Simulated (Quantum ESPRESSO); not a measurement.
**Run report: Ga₂As₃, band-structure run (part 1 of 2)**

Ga₂As₃ (5 atoms in the cell), computed with Kohn-Sham DFT of a periodic cell, revPBE, PseudoDojo 0.5 SR PBE standard, no spin polarisation (Quantum ESPRESSO 7.5).

The structure was made by swapping elements on the sites of another compound; it need not be a known phase.

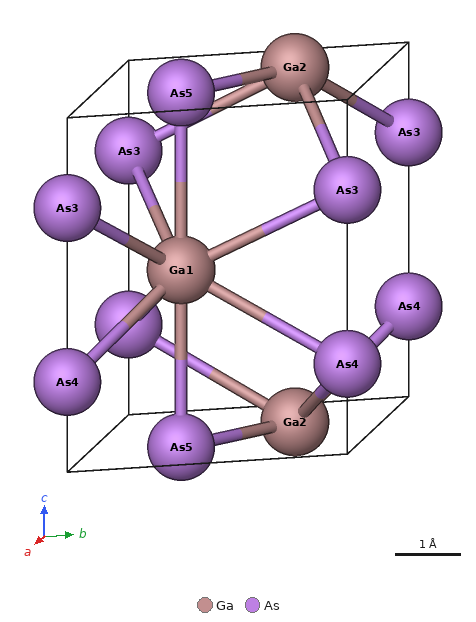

The structure as given in the input (ball-and-stick view of the cell of the calculation, seen slightly off an axis; atoms are numbered from 1 in the order of the input). An atom can appear more than once, as a periodic image.

## Input file
```
&CONTROL
  calculation = 'scf'
  prefix = 'pwscf'
  outdir = './tmp'
  pseudo_dir = './pseudo'
  tprnfor = .true.
  tstress = .true.
  disk_io = 'low'
/
&SYSTEM
  ibrav = 0
  nat = 5
  ntyp = 2
  ecutwfc = 84
  nbnd = 47
  input_dft = 'revpbe'
  occupations = 'smearing'
  smearing = 'gaussian'
  degauss = 0.00999582
/
&ELECTRONS
  conv_thr = 1d-09
  electron_maxstep = 120
  mixing_beta = 0.5
/
ATOMIC_SPECIES
Ga    69.7230 Ga.upf
As    74.9216 As.upf
CELL_PARAMETERS angstrom
   4.5830595800    0.0000000000    0.0000000000
  -2.2915297900    3.9690460300    0.0000000000
   0.0000000000    0.0000000000    5.6278310900
ATOMIC_POSITIONS crystal
Ga     0.6666666700    0.3333333300    0.5000000000
Ga     0.3333333300    0.6666666700    0.0000000000
As     0.0000000000    0.0000000000    0.7454000100
As     0.0000000000    0.0000000000    0.2545999900
As     0.6666666700    0.3333333300    0.0000000000
K_POINTS automatic
7 7 5 0 0 0
```

## File bands.in
```
&CONTROL
  calculation = 'bands'
  prefix = 'pwscf'
  outdir = './tmp'
  pseudo_dir = './pseudo'
  disk_io = 'low'
  verbosity = 'high'
/
&SYSTEM
  ibrav = 0
  nat = 5
  ntyp = 2
  ecutwfc = 84
  nbnd = 47
  input_dft = 'revpbe'
  occupations = 'smearing'
  smearing = 'gaussian'
  degauss = 0.00999582
/
&ELECTRONS
  conv_thr = 1d-08
  electron_maxstep = 120
  mixing_beta = 0.5
  diago_full_acc = .true.
/
ATOMIC_SPECIES
Ga    69.7230 Ga.upf
As    74.9216 As.upf
CELL_PARAMETERS angstrom
   4.5830595800    0.0000000000    0.0000000000
  -2.2915297900    3.9690460300    0.0000000000
   0.0000000000    0.0000000000    5.6278310900
ATOMIC_POSITIONS crystal
Ga     0.6666666700    0.3333333300    0.5000000000
Ga     0.3333333300    0.6666666700    0.0000000000
As     0.0000000000    0.0000000000    0.7454000100
As     0.0000000000    0.0000000000    0.2545999900
As     0.6666666700    0.3333333300    0.0000000000
K_POINTS crystal
60
 0.0000000000  0.0000000000  0.0000000000 1
 0.0714285714  0.0000000000  0.0000000000 1
 0.1428571429  0.0000000000  0.0000000000 1
 0.2142857143  0.0000000000  0.0000000000 1
 0.2857142857  0.0000000000  0.0000000000 1
 0.3571428571  0.0000000000  0.0000000000 1
 0.4285714286  0.0000000000  0.0000000000 1
 0.5000000000  0.0000000000  0.0000000000 1
 0.4583333333  0.0833333333  0.0000000000 1
 0.4166666667  0.1666666667  0.0000000000 1
 0.3750000000  0.2500000000  0.0000000000 1
 0.3333333333  0.3333333333  0.0000000000 1
 0.2916666667  0.2916666667  0.0000000000 1
 0.2500000000  0.2500000000  0.0000000000 1
 0.2083333333  0.2083333333  0.0000000000 1
 0.1666666667  0.1666666667  0.0000000000 1
 0.1250000000  0.1250000000  0.0000000000 1
 0.0833333333  0.0833333333  0.0000000000 1
 0.0416666667  0.0416666667  0.0000000000 1
 0.0000000000  0.0000000000  0.0000000000 1
 0.0000000000  0.0000000000  0.1000000000 1
 0.0000000000  0.0000000000  0.2000000000 1
 0.0000000000  0.0000000000  0.3000000000 1
 0.0000000000  0.0000000000  0.4000000000 1
 0.0000000000  0.0000000000  0.5000000000 1
 0.0625000000  0.0000000000  0.5000000000 1
 0.1250000000  0.0000000000  0.5000000000 1
 0.1875000000  0.0000000000  0.5000000000 1
 0.2500000000  0.0000000000  0.5000000000 1
 0.3125000000  0.0000000000  0.5000000000 1
 0.3750000000  0.0000000000  0.5000000000 1
 0.4375000000  0.0000000000  0.5000000000 1
 0.5000000000  0.0000000000  0.5000000000 1
 0.4583333333  0.0833333333  0.5000000000 1
 0.4166666667  0.1666666667  0.5000000000 1
 0.3750000000  0.2500000000  0.5000000000 1
 0.3333333333  0.3333333333  0.5000000000 1
 0.3000000000  0.3000000000  0.5000000000 1
 0.2666666667  0.2666666667  0.5000000000 1
 0.2333333333  0.2333333333  0.5000000000 1
 0.2000000000  0.2000000000  0.5000000000 1
 0.1666666667  0.1666666667  0.5000000000 1
 0.1333333333  0.1333333333  0.5000000000 1
 0.1000000000  0.1000000000  0.5000000000 1
 0.0666666667  0.0666666667  0.5000000000 1
 0.0333333333  0.0333333333  0.5000000000 1
 0.0000000000  0.0000000000  0.5000000000 1
 0.5000000000  0.0000000000  0.5000000000 1
 0.5000000000  0.0000000000  0.4166666667 1
 0.5000000000  0.0000000000  0.3333333333 1
 0.5000000000  0.0000000000  0.2500000000 1
 0.5000000000  0.0000000000  0.1666666667 1
 0.5000000000  0.0000000000  0.0833333333 1
 0.5000000000  0.0000000000  0.0000000000 1
 0.3333333333  0.3333333333  0.0000000000 1
 0.3333333333  0.3333333333  0.1000000000 1
 0.3333333333  0.3333333333  0.2000000000 1
 0.3333333333  0.3333333333  0.3000000000 1
 0.3333333333  0.3333333333  0.4000000000 1
 0.3333333333  0.3333333333  0.5000000000 1
```

Launch command:
```bash
OMP_NUM_THREADS=1 pw.x -in pw.in > pw.out
OMP_NUM_THREADS=1 pw.x -in bands.in > bands.out
```

## What the program printed
```
This program is part of the open-source Quantum ESPRESSO suite
     for quantum simulation of materials; please cite
         "P. Giannozzi et al., J. Phys.:Condens. Matter 21 395502 (2009);
         "P. Giannozzi et al., J. Phys.:Condens. Matter 29 465901 (2017);
         "P. Giannozzi et al., J. Chem. Phys. 152 154105 (2020);
          URL
     in publications or presentations arising from this work. More details at

     IMPORTANT: XC functional enforced from input :
     Exchange-correlation= REVPBE
                           (   1   4   4   4   0   0   0)
     Any further DFT definition will be discarded
     Please, verify this is what you really want

     Message from routine setup:
     using ibrav=0 with symmetry is DISCOURAGED, use correct ibrav instead

     G-vector sticks info
     --------------------
     sticks:   dense  smooth     PW     G-vecs:    dense   smooth      PW
     Sum        1735    1735    475                71745    71745   10407

     Using Slab Decomposition

     bravais-lattice index     =            0
     lattice parameter (alat)  =       8.6607  a.u.
     unit-cell volume          =     690.8429 (a.u.)^3
     number of atoms/cell      =            5
     number of atomic types    =            2
     number of electrons       =        71.00
     number of Kohn-Sham states=           47
     kinetic-energy cutoff     =      84.0000  Ry
     charge density cutoff     =     336.0000  Ry
     scf convergence threshold =      1.0E-09
     mixing beta               =       0.5000
     number of iterations used =            8  plain     mixing
     Exchange-correlation= REVPBE
                           (   1   4   4   4   0   0   0)

     celldm(1)=   8.660727  celldm(2)=   0.000000  celldm(3)=   0.000000
     celldm(4)=   0.000000  celldm(5)=   0.000000  celldm(6)=   0.000000

     crystal axes: (cart. coord. in units of alat)
               a(1) = (   1.000000   0.000000   0.000000 )
               a(2) = (  -0.500000   0.866025   0.000000 )
               a(3) = (   0.000000   0.000000   1.227964 )

     reciprocal axes: (cart. coord. in units 2 pi/alat)
               b(1) = (  1.000000  0.577350 -0.000000 )
               b(2) = (  0.000000  1.154701  0.000000 )
               b(3) = (  0.000000 -0.000000  0.814356 )

     PseudoPot. # 1 for Ga read from file:
     Ga.upf
     Pseudo is Norm-conserving + core correction, Zval = 13.0
     Generated using ONCVPSP code by D. R. Hamann
     Using radial grid of 1902 points,  6 beta functions with:
                l(1) =   0
                l(2) =   0
                l(3) =   1
                l(4) =   1
                l(5) =   2
                l(6) =   2

     PseudoPot. # 2 for As read from file:
     As.upf
     Pseudo is Norm-conserving + core correction, Zval = 15.0
     Generated using ONCVPSP code by D. R. Hamann
     Using radial grid of 1358 points,  6 beta functions with:
                l(1) =   0
                l(2) =   0
                l(3) =   1
                l(4) =   1
                l(5) =   2
                l(6) =   2

     atomic species   valence    mass     pseudopotential
     Ga               13.00    69.72300     Ga( 1.00)
     As               15.00    74.92160     As( 1.00)

     12 Sym. Ops. (no inversion) found

   Cartesian axes

     site n.     atom                  positions (alat units)
         1        Ga     tau(   1) = (   0.5000000   0.2886751   0.6139819  )
         2        Ga     tau(   2) = (  -0.0000000   0.5773503   0.0000000  )
         3        As     tau(   3) = (   0.0000000   0.0000000   0.9153242  )
         4        As     tau(   4) = (   0.0000000   0.0000000   0.3126396  )
         5        As     tau(   5) = (   0.5000000   0.2886751   0.0000000  )

     number of k points=    24  Gaussian smearing, width (Ry)=  0.0100
                       cart. coord. in units 2pi/alat
        k(    1) = (   0.0000000   0.0000000   0.0000000), wk =   0.0081633
        k(    2) = (   0.0000000   0.0000000   0.1628713), wk =   0.0163265
        k(    3) = (   0.0000000   0.0000000   0.3257425), wk =   0.0163265
        k(    4) = (   0.0000000   0.1649572   0.0000000), wk =   0.0489796
        k(    5) = (   0.0000000   0.1649572   0.1628713), wk =   0.0979592
        k(    6) = (   0.0000000   0.1649572   0.3257425), wk =   0.0979592
        k(    7) = (   0.0000000   0.3299144   0.0000000), wk =   0.0489796
        k(    8) = (   0.0000000   0.3299144   0.1628713), wk =   0.0979592
        k(    9) = (   0.0000000   0.3299144   0.3257425), wk =   0.0979592
        k(   10) = (   0.0000000   0.4948717   0.0000000), wk =   0.0489796
        k(   11) = (   0.0000000   0.4948717   0.1628713), wk =   0.0979592
        k(   12) = (   0.0000000   0.4948717   0.3257425), wk =   0.0979592
        k(   13) = (   0.1428571   0.2474358   0.0000000), wk =   0.0489796
        k(   14) = (   0.1428571   0.2474358   0.1628713), wk =   0.0979592
        k(   15) = (   0.1428571   0.2474358   0.3257425), wk =   0.0979592
        k(   16) = (   0.1428571   0.4123930   0.0000000), wk =   0.0979592
        k(   17) = (   0.1428571   0.4123930   0.1628713), wk =   0.1959184
        k(   18) = (   0.1428571   0.4123930   0.3257425), wk =   0.1959184
        k(   19) = (   0.1428571   0.5773503   0.0000000), wk =   0.0489796
        k(   20) = (   0.1428571   0.5773503   0.1628713), wk =   0.0979592
        k(   21) = (   0.1428571   0.5773503   0.3257425), wk =   0.0979592
        k(   22) = (   0.2857143   0.4948717   0.0000000), wk =   0.0489796
        k(   23) = (   0.2857143   0.4948717   0.1628713), wk =   0.0979592
        k(   24) = (   0.2857143   0.4948717   0.3257425), wk =   0.0979592

     Dense  grid:    71745 G-vectors     FFT dimensions: (  54,  54,  64)

     Initial potential from superposition of free atoms

     starting charge      70.9939, renormalised to      71.0000
     Starting wfcs are   45 randomized atomic wfcs +    2 random wfcs

     Self-consistent Calculation

     iteration #  1     ecut=    84.00 Ry     beta= 0.50
     Davidson diagonalization with overlap
     ethr =  1.00E-02,  avg # of iterations =  5.2

     Threshold (ethr) on eigenvalues was too large:
     Diagonalizing with lowered threshold

     Davidson diagonalization with overlap
     ethr =  3.41E-05,  avg # of iterations =  7.2

     total energy              =    -942.61509308 Ry
     estimated scf accuracy    <       0.02473327 Ry

     iteration #  2     ecut=    84.00 Ry     beta= 0.50
     Davidson diagonalization with overlap
     ethr =  3.48E-05,  avg # of iterations =  2.0

     total energy              =    -942.61809820 Ry
     estimated scf accuracy    <       0.00439523 Ry

     iteration #  3     ecut=    84.00 Ry     beta= 0.50
     Davidson diagonalization with overlap
     ethr =  6.19E-06,  avg # of iterations =  3.1

     total energy              =    -942.61853120 Ry
     estimated scf accuracy    <       0.00137107 Ry

     iteration #  4     ecut=    84.00 Ry     beta= 0.50
     Davidson diagonalization with overlap
     ethr =  1.93E-06,  avg # of iterations =  2.6

     total energy              =    -942.61873646 Ry
     estimated scf accuracy    <       0.00029573 Ry

     iteration #  5     ecut=    84.00 Ry     beta= 0.50
     Davidson diagonalization with overlap
     ethr =  4.17E-07,  avg # of iterations =  2.0

     total energy              =    -942.61878330 Ry
     estimated scf accuracy    <       0.00001537 Ry

     iteration #  6     ecut=    84.00 Ry     beta= 0.50
     Davidson diagonalization with overlap
     ethr =  2.16E-08,  avg # of iterations =  2.1

     total energy              =    -942.61878644 Ry
     estimated scf accuracy    <       0.00000202 Ry

     iteration #  7     ecut=    84.00 Ry     beta= 0.50
     Davidson diagonalization with overlap
     ethr =  2.84E-09,  avg # of iterations =  2.0

     total energy              =    -942.61878687 Ry
     estimated scf accuracy    <       0.00000017 Ry

     iteration #  8     ecut=    84.00 Ry     beta= 0.50
     Davidson diagonalization with overlap
     ethr =  2.33E-10,  avg # of iterations =  2.3

     total energy              =    -942.61878691 Ry
     estimated scf accuracy    <       0.00000002 Ry

     iteration #  9     ecut=    84.00 Ry     beta= 0.50
     Davidson diagonalization with overlap
     ethr =  2.56E-11,  avg # of iterations =  2.9

     total energy              =    -942.61878692 Ry
     estimated scf accuracy    <          1.7E-09 Ry

     iteration # 10     ecut=    84.00 Ry     beta= 0.50
     Davidson diagonalization with overlap
     ethr =  2.46E-12,  avg # of iterations =  3.1

     End of self-consistent calculation

          k = 0.0000 0.0000 0.0000 (  8971 PWs)   bands (ev):

   -25.4937 -25.4919 -25.4919 -25.4875 -25.4875 -25.2616 -25.2254 -25.2254
   -25.2057 -25.2057 -25.1968 -25.1768 -25.1768 -25.1744 -25.1744  -4.1797
    -4.1091  -4.1091  -4.0605  -4.0605  -3.9319  -3.8890  -3.8890  -3.8872
    -3.8872  -3.0797   1.1299   1.2745   4.9409   7.1685   7.1685   8.4286
     8.7176   8.7176   8.7749   9.8182  10.8903  10.8903  13.1778  13.1778
    14.3405  15.2901  15.9800  15.9800  16.8637  16.8637  18.2830

          k = 0.0000 0.0000 0.1629 (  8995 PWs)   bands (ev):

   -25.4936 -25.4919 -25.4919 -25.4875 -25.4875 -25.2556 -25.2236 -25.2236
   -25.2075 -25.2075 -25.2028 -25.1766 -25.1766 -25.1746 -25.1746  -4.1686
    -4.1097  -4.1097  -4.0606  -4.0606  -3.9266  -3.8888  -3.8888  -3.8870
    -3.8870  -2.9675   0.0522   2.1047   5.5801   7.3070   7.3070   7.6906
     8.6854   8.7734   8.7734  10.2318  10.2318  11.1424  13.1047  13.5336
    13.5336  14.4271  15.7319  15.7319  18.1764  18.1764  18.7488

          k = 0.0000 0.0000 0.3257 (  9007 PWs)   bands (ev):

   -25.4936 -25.4919 -25.4919 -25.4875 -25.4875 -25.2406 -25.2191 -25.2191
   -25.2179 -25.2120 -25.2120 -25.1760 -25.1760 -25.1752 -25.1752  -4.1529
    -4.1105  -4.1105  -4.0608  -4.0608  -3.9182  -3.8882  -3.8882  -3.8872
    -3.8872  -2.7113  -0.8164   2.5049   6.6397   7.5635   7.6166   7.6166
     8.6438   8.9173   8.9173   9.3347   9.3347  10.6068  13.2916  13.3766
    13.3766  13.9799  16.2708  16.8871  16.8871  19.6265  19.6265

          k = 0.0000 0.1650 0.0000 (  9006 PWs)   bands (ev):
```

Timing: the revPBE band structure behind this (5 atoms in its input) needed 6.2 min on one thread of Intel Xeon Platinum 8375C (Ice Lake). The host was shared with other jobs, which can slow a run.
